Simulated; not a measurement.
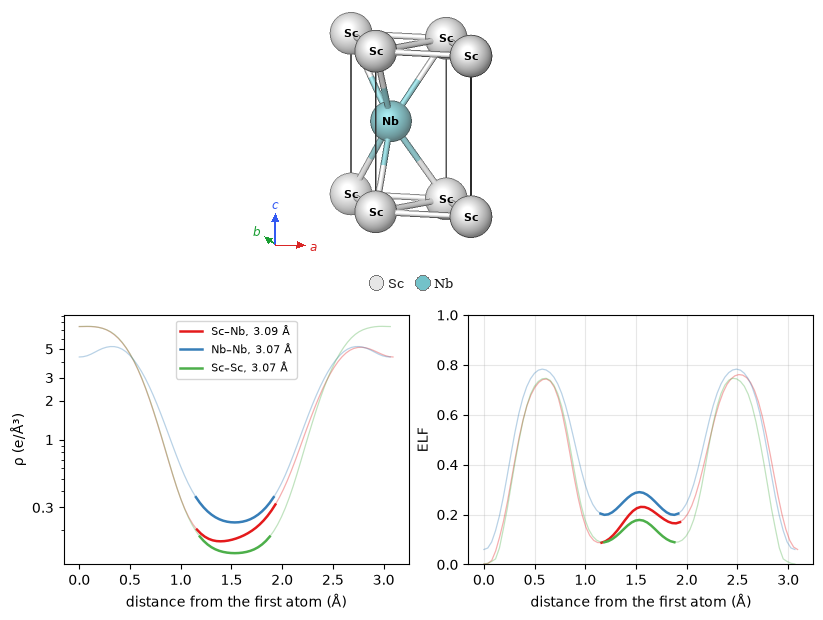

Figure 1: ScNb. Valence charge density (pseudo) and electron localisation function along straight lines between neighbouring atoms. Thin, pale parts lie inside the atomic spheres. The structure is drawn too.

Space group P-6m2; a structure from a database of computed crystals, not necessarily the ambient phase; the program warned that a starting moment wasn't kept; spin-polarised, but the moments vanished.

These are results of DFT, PBE, PAW with the program's default frozen-core files, scalar-relativistic, not measurements.

Core electrons are frozen (PAW), and the valence fields are smoothed inside the atomic spheres.

```cif
data_structure
_symmetry_space_group_name_H-M 'P 1'
_symmetry_Int_Tables_number 1
_cell_length_a 3.0656
_cell_length_b 3.0656
_cell_length_c 5.0722
_cell_angle_alpha 90.000
_cell_angle_beta 90.000
_cell_angle_gamma 120.000
_cell_volume 41.28
loop_
_atom_site_label
_atom_site_type_symbol
_atom_site_fract_x
_atom_site_fract_y
_atom_site_fract_z
_atom_site_occupancy
Sc1 Sc 0.00000 0.00000 0.00000 1
Nb1 Nb 0.33333 0.66667 0.50000 1
```

> What can be read from the curves?

Sc–Nb (3.09 Å): the density is about 0.17 e/Å³ at the midpoint; the ELF is about 0.25 at the midpoint: no shared electron pair shows on this line.
Nb–Nb (3.07 Å): ρ at the midpoint is about 0.23 e/Å³; the ELF is about 0.30 at the midpoint; no shared electron pair shows on this line.
Sc–Sc (3.07 Å): the density is about 0.13 e/Å³ at the midpoint; the ELF is about 0.20 at the midpoint; no shared electron pair shows on this line.

The run behind this (2 atoms in its input) took 40 s of wall time on one thread of Arm Neoverse V1, with a peak memory of 0.45 GiB. The command was `dft run input.yaml --threads 1 --pin off --max-ram 3072MiB --backend cpu --events-out ev --progress --plain --runs-dir out`. The host was shared with other jobs. The program was a development build.
